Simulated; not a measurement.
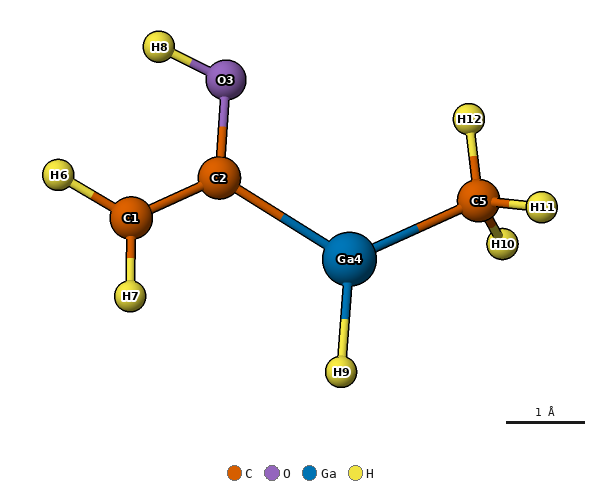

*The starting structure (ball-and-stick view, seen at an oblique angle; atoms are numbered from 1 in the order of the input). Sticks mark near contacts.*

Bond lengths as drawn: C–C 1.34 Å, C–Ga 1.96 to 1.97 Å, C–H 1.08 to 1.09 Å, C–O 1.36 Å, Ga–H 1.57 Å and H–O 0.97 Å.

# C3H7GaO: molecular dynamics (part 1 of 2)

- system: C3H7GaO
- method: RKS revPBE-d4/6-31G*

The geometry comes from this level: PBE0-D4/def2-TZVP. Figures and captions count atoms from 1; the log counts them from 0 in places.

**Input file**
```yaml
crystal:
  periodic: [false, false, false]
  atoms:
    - {symbol: C, position_ang: [-0.723351, -1.817116, 1.175040]}
    - {symbol: C, position_ang: [0.001535, -0.767760, 0.775927]}
    - {symbol: O, position_ang: [1.136496, -0.361190, 1.411223]}
    - {symbol: Ga, position_ang: [-0.527165, 0.294764, -0.799932]}
    - {symbol: C, position_ang: [0.530046, 1.841678, -1.378344]}
    - {symbol: H, position_ang: [-0.455131, -2.422085, 2.041428]}
    - {symbol: H, position_ang: [-1.617165, -2.099054, 0.634232]}
    - {symbol: H, position_ang: [1.310569, -0.941035, 2.163854]}
    - {symbol: H, position_ang: [-1.834745, -0.185451, -1.528845]}
    - {symbol: H, position_ang: [-0.056143, 2.758216, -1.265115]}
    - {symbol: H, position_ang: [0.790402, 1.758734, -2.436496]}
    - {symbol: H, position_ang: [1.444650, 1.940297, -0.792963]}
basis:
  gaussian: {orbitals: "6-31G*"}
hamiltonian: {xc: {name: revPBE}, dispersion: d4}
md: {timestep: 1 fs, n_steps: 20, ensemble: nvt_langevin, temperature: 700, initial_velocities: maxwell_boltzmann, friction: 0.01, seed: 883}
```

Run on 4 threads of Arm Neoverse V1, 23 GiB of memory available, shared host.

Launch command:
```bash
dft run in.yaml --threads 4 --pin off --events-out ev --progress --plain --max-ram 10444MiB
```

**Log**
```
Functional definition: revPBE
  name "revPBE"
  cite "Zhang & Yang, Phys. Rev. Lett. 80, 890 (1998) doi:10.1103/PhysRevLett.80.890"
  cite "Perdew, Burke & Ernzerhof, Phys. Rev. Lett. 77, 3865 (1996) doi:10.1103/PhysRevLett.77.3865"
  parameter kappa = 1.245
  parameter beta = 0.06672455060314922
  exchange = pbe_x(kappa = kappa, mu = beta*pi^2/3)
  correlation = pbe_c(beta = beta)
1336 factors; their error is unknown
mean field evaluation 1: about -57623.4328 eV, gradient 7.7e1 eV
mean field evaluation 2: about -57585.5361 eV, gradient 1.3e2 eV
mean field evaluation 4: about -57636.0134 eV, gradient 9.9e0 eV
mean field evaluation 8: about -57636.2588 eV, gradient 1.7e-1 eV
mean field evaluation 16: about -57636.1929 eV, gradient 1.8e-3 eV
mean field -57636.19285704 eV, -2118.0910202817 hartree, gradient 4.9e-5 eV, S^2 0.000000; 0 other end points of the search recorded, 0 dependent functions left out
the calculation of the forces begins
reference -57636.19291343 eV, -2118.0910223539 hartree; 32, 32 occupied and 77, 77 virtual orbitals, 1336 factors
md step     0: t =     0.00 fs  T =   641.7 K  F+E_penalty+E_count = -57636.90527479 eV  E_kin = 0.995302 eV  (30 SCF iters)
these checks for a lower state are left out or cut short: starts, cluster_reference, orbital_swaps, neighbouring_geometries, increment
1336 factors; their error is unknown
mean field -57636.20457341 eV, -2118.0914508504 hartree, gradient 2.4e-5 eV, S^2 0.000000; 0 other end points of the search recorded, 0 dependent functions left out
[... from here on the field's lines of each further geometry are left out, up to the last ...]
md step     1: t =     1.00 fs  T =   643.8 K  F+E_penalty+E_count = -57636.91411650 eV  E_kin = 0.998658 eV  (31 SCF iters, 5 dispersion substeps)
md step     2: t =     2.00 fs  T =   554.1 K  F+E_penalty+E_count = -57636.86707433 eV  E_kin = 0.859404 eV  (31 SCF iters, 5 dispersion substeps)
md step     3: t =     3.00 fs  T =   542.1 K  F+E_penalty+E_count = -57636.79026711 eV  E_kin = 0.840940 eV  (31 SCF iters, 5 dispersion substeps)
md step     4: t =     4.00 fs  T =   504.7 K  F+E_penalty+E_count = -57636.71194142 eV  E_kin = 0.782919 eV  (31 SCF iters, 5 dispersion substeps)
md step     5: t =     5.00 fs  T =   516.2 K  F+E_penalty+E_count = -57636.65312178 eV  E_kin = 0.800682 eV  (31 SCF iters, 5 dispersion substeps)
md step     6: t =     6.00 fs  T =   528.1 K  F+E_penalty+E_count = -57636.60991732 eV  E_kin = 0.819200 eV  (31 SCF iters, 5 dispersion substeps)
md step     7: t =     7.00 fs  T =   475.0 K  F+E_penalty+E_count = -57636.56392054 eV  E_kin = 0.736837 eV  (32 SCF iters, 5 dispersion substeps)
md step     8: t =     8.00 fs  T =   451.1 K  F+E_penalty+E_count = -57636.52226569 eV  E_kin = 0.699734 eV  (32 SCF iters, 5 dispersion substeps)
md step     9: t =     9.00 fs  T =   470.9 K  F+E_penalty+E_count = -57636.51326070 eV  E_kin = 0.730441 eV  (33 SCF iters, 5 dispersion substeps)
md step    10: t =    10.00 fs  T =   439.8 K  F+E_penalty+E_count = -57636.51744831 eV  E_kin = 0.682128 eV  (35 SCF iters, 5 dispersion substeps)
md step    11: t =    11.00 fs  T =   423.5 K  F+E_penalty+E_count = -57636.50141041 eV  E_kin = 0.656910 eV  (34 SCF iters, 5 dispersion substeps)
md step    12: t =    12.00 fs  T =   437.7 K  F+E_penalty+E_count = -57636.45589504 eV  E_kin = 0.679001 eV  (34 SCF iters, 5 dispersion substeps)
md step    13: t =    13.00 fs  T =   431.4 K  F+E_penalty+E_count = -57636.39342572 eV  E_kin = 0.669131 eV  (33 SCF iters, 5 dispersion substeps)
md step    14: t =    14.00 fs  T =   462.1 K  F+E_penalty+E_count = -57636.33625317 eV  E_kin = 0.716800 eV  (33 SCF iters, 5 dispersion substeps)
md step    15: t =    15.00 fs  T =   396.5 K  F+E_penalty+E_count = -57636.29671630 eV  E_kin = 0.615060 eV  (33 SCF iters, 5 dispersion substeps)
md step    16: t =    16.00 fs  T =   346.9 K  F+E_penalty+E_count = -57636.27864272 eV  E_kin = 0.538078 eV  (33 SCF iters, 5 dispersion substeps)
md step    17: t =    17.00 fs  T =   336.3 K  F+E_penalty+E_count = -57636.28426636 eV  E_kin = 0.521678 eV  (33 SCF iters, 5 dispersion substeps)
md step    18: t =    18.00 fs  T =   380.6 K  F+E_penalty+E_count = -57636.33025219 eV  E_kin = 0.590386 eV  (31 SCF iters, 5 dispersion substeps)
md step    19: t =    19.00 fs  T =   431.4 K  F+E_penalty+E_count = -57636.36807091 eV  E_kin = 0.669090 eV  (32 SCF iters, 5 dispersion substeps)
the calculation of the forces begins
reference -57635.65194349 eV, -2118.0711420753 hartree; 32, 32 occupied and 77, 77 virtual orbitals, 1336 factors
1336 factors; their error is unknown
mean field evaluation 192: about -57635.7186 eV, gradient 3.7e-1 eV
mean field -57635.65188818 eV, -2118.0711400427 hartree, gradient 2.6e-5 eV, S^2 0.000000; 1 other end points of the search recorded, 0 dependent functions left out
the calculation of the forces begins
reference -57635.65194349 eV, -2118.0711420753 hartree; 32, 32 occupied and 77, 77 virtual orbitals, 1336 factors
md step    20: t =    20.00 fs  T =   423.7 K  F+E_penalty+E_count = -57636.34046663 eV  E_kin = 0.657211 eV  (31 SCF iters, 5 dispersion substeps)
```

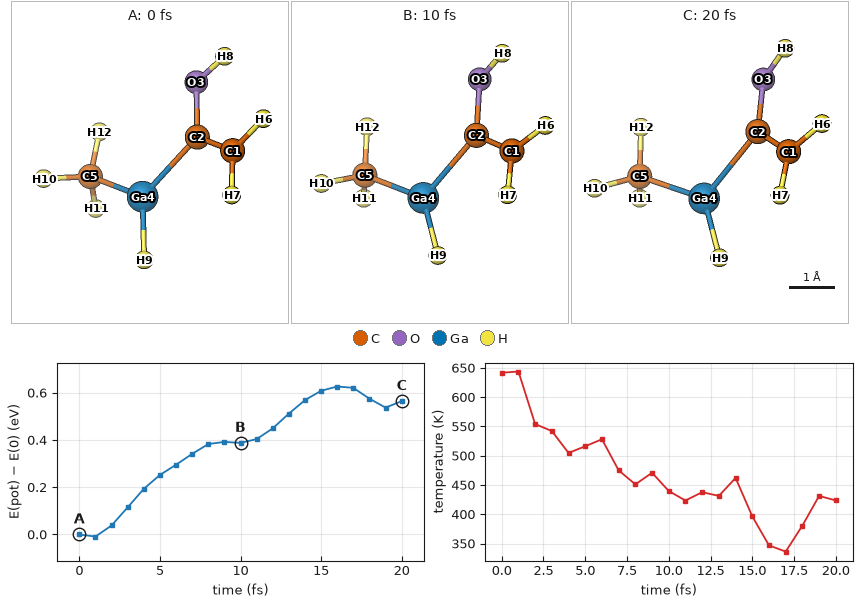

*Frames of the molecular dynamics (ball-and-stick, seen at a tilt) above the curves, on which the letters mark them.*

The trajectory kept here has 21 frames over 20 fs. The temperature starts at 642 K, ranges from 336 to 644 K and averages 410 K over the second half. The potential energy ends 0.565 eV above its first value. After an unweighted best fit of the last frame on the first, the root-mean-square displacement is 0.25 Å.

```
Total energy: -57636.34052194 eV, -2118.0964468666 hartree
Atom 0 at    -0.896487    -1.740212     1.229059 Å, force     2.051008     0.857449     0.689830 eV/Å
Atom 1 at     0.003969    -0.780168     0.922137 Å, force     0.327181     1.176401    -2.118093 eV/Å
Atom 2 at     1.288349    -0.546923     1.397472 Å, force    -0.613712    -0.226127     0.669105 eV/Å
Atom 3 at    -0.520894     0.299382    -0.819766 Å, force     0.589302     0.274473     0.769389 eV/Å
Atom 4 at     0.512964     2.075131    -1.350089 Å, force    -2.156188    -0.120886     1.852357 eV/Å
Atom 5 at    -0.654109    -2.438287     2.000114 Å, force    -0.237205    -0.969904     0.857495 eV/Å
Atom 6 at    -1.770530    -1.788037     0.652997 Å, force    -1.543065    -0.309323    -0.668281 eV/Å
Atom 7 at     1.429752    -1.000551     2.273563 Å, force    -0.176282    -0.018707    -0.444055 eV/Å
Atom 8 at    -1.882172    -0.441456    -1.332204 Å, force     0.354861     0.407518    -0.158001 eV/Å
Atom 9 at    -0.250081     2.913975    -1.304722 Å, force     0.341980    -0.671482     0.123921 eV/Å
Atom 10 at     0.944638     2.181076    -2.311707 Å, force     0.872810    -0.318377    -1.290790 eV/Å
Atom 11 at     1.213678     2.251370    -0.515327 Å, force     0.189311    -0.081035    -0.282874 eV/Å
Dipole moment:     0.085202    -0.004022     0.149938 e Å
```

**Trajectory as extended XYZ (Å, eV, eV/Å), 21 frames, from step=0 to step=20**
```
12
Properties=species:S:1:pos:R:3:forces:R:3 step=0 time_fs=0.0 energy=-57636.90527 temperature=641.7
C    -0.7234   -1.8171    1.1750   -0.5083  -0.6343   0.1782
C     0.0015   -0.7678    0.7759    0.1003   0.5673  -0.4929
O     1.1365   -0.3612    1.4112    0.5972   0.9071  -0.3672
Ga   -0.5272    0.2948   -0.7999    0.0131  -0.0355   0.0452
C     0.5300    1.8417   -1.3783   -0.0466  -0.0771   0.0308
H    -0.4551   -2.4221    2.0414    0.0643  -0.2417   0.3055
H    -1.6172   -2.0991    0.6342   -0.3318  -0.1467  -0.1567
H     1.3106   -0.9410    2.1639    0.1065  -0.5592   0.6684
H    -1.8347   -0.1855   -1.5288   -0.1881  -0.0791  -0.0932
H    -0.0561    2.7582   -1.2651   -0.2118   0.3168   0.0461
H     0.7904    1.7587   -2.4365    0.0921  -0.0387  -0.3730
H     1.4446    1.9403   -0.7930    0.3133   0.0212   0.2088
12
Properties=species:S:1:pos:R:3:forces:R:3 step=1 time_fs=1.0 energy=-57636.91412 temperature=643.8
C    -0.7304   -1.8145    1.1752   -0.9207  -0.9732   0.2180
C    -0.0017   -0.7647    0.7782    0.2527   0.5189  -0.3572
O     1.1486   -0.3655    1.4082    0.4239   0.2372   0.2145
Ga   -0.5280    0.2935   -0.8007    0.0182  -0.0455  -0.1505
C     0.5347    1.8559   -1.3795    0.2935  -0.5869   0.0218
H    -0.4848   -2.4423    2.0425    0.1668  -0.0001   0.1292
H    -1.6475   -2.1140    0.6520    0.1270   0.1525  -0.0421
H     1.3048   -0.9545    2.1816   -0.0033  -0.0274  -0.0027
H    -1.8496   -0.2266   -1.5111   -0.0173   0.0369  -0.0245
H    -0.0766    2.7378   -1.2408   -0.3800   0.7090  -0.0212
H     0.8480    1.7991   -2.4296   -0.1349  -0.0168  -0.2497
H     1.4416    1.9615   -0.7773    0.1743  -0.0045   0.2644
12
Properties=species:S:1:pos:R:3:forces:R:3 step=2 time_fs=2.0 energy=-57636.86707 temperature=554.1
C    -0.7378   -1.8123    1.1755   -1.1728  -1.2847   0.3796
C    -0.0037   -0.7615    0.7802    0.3592   0.3965  -0.1918
O     1.1613   -0.3695    1.4063    0.2076  -0.3925   0.7764
Ga   -0.5291    0.2926   -0.8016    0.0606  -0.0480  -0.2992
C     0.5413    1.8696   -1.3794    0.4921  -0.8265  -0.0210
H    -0.5139   -2.4632    2.0480    0.2474   0.3098  -0.1391
H    -1.6744   -2.1298    0.6688    0.4951   0.4208   0.0124
H     1.2990   -0.9679    2.2022   -0.0759   0.4741  -0.6568
H    -1.8598   -0.2668   -1.4932    0.1096   0.1421   0.0146
H    -0.0957    2.7254   -1.2225   -0.4168   0.8649  -0.0873
H     0.8997    1.8387   -2.4230   -0.3487  -0.0163  -0.0771
H     1.4394    1.9843   -0.7597    0.0427  -0.0402   0.2892
12
Properties=species:S:1:pos:R:3:forces:R:3 step=3 time_fs=3.0 energy=-57636.79027 temperature=542.1
C    -0.7455   -1.8107    1.1774   -1.3138  -1.5519   0.5757
C    -0.0060   -0.7591    0.7820    0.4835   0.2612   0.0009
O     1.1737   -0.3744    1.4051   -0.0661  -0.7642   1.0558
Ga   -0.5307    0.2914   -0.8026    0.1206  -0.0488  -0.4107
C     0.5490    1.8827   -1.3783    0.4642  -0.7642  -0.1496
H    -0.5421   -2.4857    2.0555    0.3159   0.6340  -0.4258
H    -1.6956   -2.1411    0.6819    0.7423   0.6225   0.0304
H     1.2934   -0.9735    2.2196   -0.0893   0.7412  -1.0398
H    -1.8672   -0.3069   -1.4760    0.2139   0.2430   0.0365
H    -0.1191    2.7204   -1.2070   -0.2379   0.7295  -0.1877
H     0.9426    1.8763   -2.4215   -0.5737  -0.0253   0.2213
H     1.4376    2.0090   -0.7424   -0.0595  -0.0770   0.2930
12
Properties=species:S:1:pos:R:3:forces:R:3 step=4 time_fs=4.0 energy=-57636.71194 temperature=504.7
C    -0.7542   -1.8097    1.1809   -1.3133  -1.6308   0.6681
C    -0.0094   -0.7568    0.7838    0.6046   0.1004   0.2125
O     1.1854   -0.3816    1.4048   -0.3732  -0.8355   0.9862
Ga   -0.5322    0.2900   -0.8040    0.1878  -0.0411  -0.4772
C     0.5564    1.8952   -1.3770    0.2749  -0.4887  -0.3669
H    -0.5694   -2.5090    2.0567    0.4022   0.8663  -0.5789
H    -1.7112   -2.1432    0.6927    0.8157   0.7315  -0.0084
H     1.2860   -0.9701    2.2297   -0.0481   0.7310  -1.0740
H    -1.8732   -0.3431   -1.4563    0.2858   0.3287   0.0350
H    -0.1473    2.7212   -1.1933    0.1121   0.3958  -0.3257
H     0.9783    1.9122   -2.4277   -0.8188  -0.0447   0.6687
H     1.4326    2.0348   -0.7232   -0.1297  -0.1131   0.2606
12
Properties=species:S:1:pos:R:3:forces:R:3 step=5 time_fs=5.0 energy=-57636.65312 temperature=516.2
C    -0.7643   -1.8091    1.1859   -1.0441  -1.4028   0.6488
C    -0.0122   -0.7537    0.7869    0.6350  -0.1261   0.3996
O     1.1971   -0.3906    1.4060   -0.6891  -0.5807   0.4942
Ga   -0.5340    0.2888   -0.8057    0.2626  -0.0195  -0.4976
C     0.5634    1.9075   -1.3765   -0.0220  -0.1603  -0.4685
H    -0.5951   -2.5284    2.0510    0.4936   0.9594  -0.5690
H    -1.7187   -2.1343    0.7011    0.6534   0.7270  -0.1270
H     1.2759   -0.9592    2.2285    0.0514   0.4116  -0.6513
H    -1.8788   -0.3744   -1.4337    0.3308   0.3964   0.0160
H    -0.1753    2.7266   -1.1855    0.5047   0.0256  -0.4481
H     1.0059    1.9469   -2.4333   -0.9873  -0.0869   1.0074
H     1.4252    2.0595   -0.7028   -0.1890  -0.1435   0.1955
12
Properties=species:S:1:pos:R:3:forces:R:3 step=6 time_fs=6.0 energy=-57636.60992 temperature=528.1
C    -0.7762   -1.8094    1.1918   -0.4365  -0.8035   0.5405
C    -0.0144   -0.7507    0.7912    0.6216  -0.3758   0.5537
O     1.2090   -0.4005    1.4087   -1.0177  -0.0510  -0.4284
Ga   -0.5357    0.2875   -0.8073    0.3448   0.0150  -0.4770
C     0.5691    1.9205   -1.3763   -0.3765   0.0751  -0.3988
H    -0.6194   -2.5367    2.0399    0.5885   0.8377  -0.3501
H    -1.7164   -2.1158    0.7072    0.1838   0.5942  -0.3675
H     1.2662   -0.9435    2.2197    0.1679  -0.1821   0.2181
H    -1.8833   -0.4033   -1.4084    0.3552   0.4497  -0.0162
H    -0.1979    2.7349   -1.1848    0.8003  -0.2470  -0.5059
H     1.0231    1.9821   -2.4299   -1.0232  -0.1486   1.0697
H     1.4162    2.0828   -0.6852   -0.2082  -0.1638   0.1618
```

Cost: the run behind this (12 atoms in its input) took 29 s of wall time on 4 threads of Arm Neoverse V1. The machine was shared, so the time is rough. The program was a development build.
